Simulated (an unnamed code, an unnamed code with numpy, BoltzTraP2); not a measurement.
## AgCl (Chlorargyrite): electron mobility, acoustic against temperature, fitted and tested on a withheld row

The database entry behind the starting cell differs from later determinations by our own check (an axis about 1.4 % short against later determinations), so it need not match the best structure at ambient conditions.

System: AgCl (Chlorargyrite), 1 Ag and 1 Cl in the cell, space group Fm-3m. Cell as run: a = 3.786, b = 3.786, c = 3.786 Å, angles 60.0, 60.0, 60.0°, 2 atoms. From the study “What limits the mobility in AgCl (Chlorargyrite)”.

Method: DFT LDA, scalar-relativistic, plane waves, PAW (unnamed code). Settings shared by all rows: cutoff 420 eV. The relaxation-time mobilities include in-scattering, computed again from the inputs after a first pass without it. The continuum model cannot tell whether a carrier traps itself on a few atoms, as holes do in many halides and oxides. Two models stand side by side: the polaron model dresses the carrier and counts polar modes alone, while the relaxation-time model keeps the bare mass and adds acoustic and impurity scattering, so their mobilities need not agree. Hellwarth's formula also reads low where kT is well under the phonon energy, by about 3kT/2ħω. These are closed-form models on parabolic, isotropic bands, good for trends.

Models at n = N_ionised = 1e16 cm^-3; no intervalley or optical deformation scattering.

Results; the value marked ? is withheld:

```csv
temperature (K),"electron mobility, acoustic (cm²/Vs)"
100,47500
150,25900
200,16800
300,9160
400,?
500,4260
700,2570
```

**Question.** What electron mobility, acoustic should the row at temperature = 400 K hold? Fit a suitable law to the other rows.

**Law.** Phonon-limited mobilities often follow a power of the temperature over a limited range, a straight line of ln μ against ln T. Only rows from 200 K up are used. In symbols, ln μ = c0 + c1 ln T, with electron mobility, acoustic in cm²/Vs.

**Fit.** Least squares on 4 rows: the means are 5.94195 for ln T and 8.7651 for ln μ; the sums about the means are Sxx = 0.916402 and Sxy = -1.37328. So c1 = Sxy/Sxx = -1.4986 and c0 = 8.7651 − c1 × 5.94195 = 17.669.

```csv
temperature (K),ln T,ln μ,computed,fit,computed − fit
200,5.2983,9.7291,16800,16797.2,2.8
300,5.7038,9.1226,9160,9148.0,12.0
500,6.2146,8.3570,4260,4254.8,5.2
700,6.5511,7.8517,2570,2569.6,0.4
```

The exponent is c1 = -1.5, so μ goes as T^-1.5 over this range. This recovers the T^(−3/2) law that the deformation-potential formula has built in.

**Prediction.** At temperature = 400 K, ln T = 5.9915, the fit gives ln μ = 8.6901, so the law predicts 5944.0 cm²/Vs. The computed value is 5950 cm²/Vs, 6.0 above the prediction (0.1 % of it). The row lies between fitted rows, so this is an interpolation.

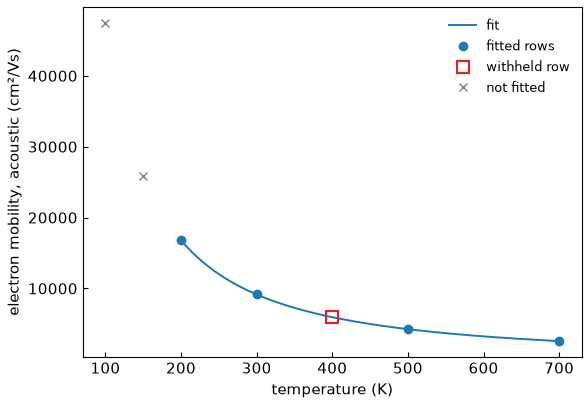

The rows, the fitted law and the withheld row.

Wall times in the study that this comes from, which may hold more runs than are used here (LDA, AgCl, 2 atoms), all on 2 threads of Arm Neoverse V2, shared host:

| program | run | k-mesh | cutoff | dense mesh | runs | wall time |
| --- | --- | --- | --- | --- | --- | --- |
| unnamed code | SCF | 6×6×6 | 420 eV | – | 1 | 0.64 s |
| unnamed code | cell relaxation | 8×8×8 | 420 eV | – | 3 | 1.3 to 3 s each |
| unnamed code | SCF, dense-mesh levels and bands, from a saved state | 8×8×8 | 420 eV | 22×22×22 | 1 | 4.1 s |
| unnamed code | SCF and states at listed k-points, from a saved state | 8×8×8 | 420 eV | – | 1 | 2.2 s |
| BoltzTraP2 | BoltzTraP2 interpolation and integration | – | – | 22×22×22 | 1 | 7.5 s |
| unnamed code | SCF and states at listed k-points | 8×8×8 | 420 eV | – | 6 | 0.99 to 1.7 s each |
| unnamed code | DFPT phonons | 8×8×8 | 420 eV | – | 1 | 20 s |

[Launcher and loader lines and one remark on files are left out of these logs.]

[Logs are printed without paths, hosts, clocks, repeated set-up lines and the standing remarks that a program may print on its own settings, such as how far it seeks lower states.]

[Hosts, paths, dates, database ids (printed as entryN), source tags and the programs' standing remarks are cut or masked in the printed files.]
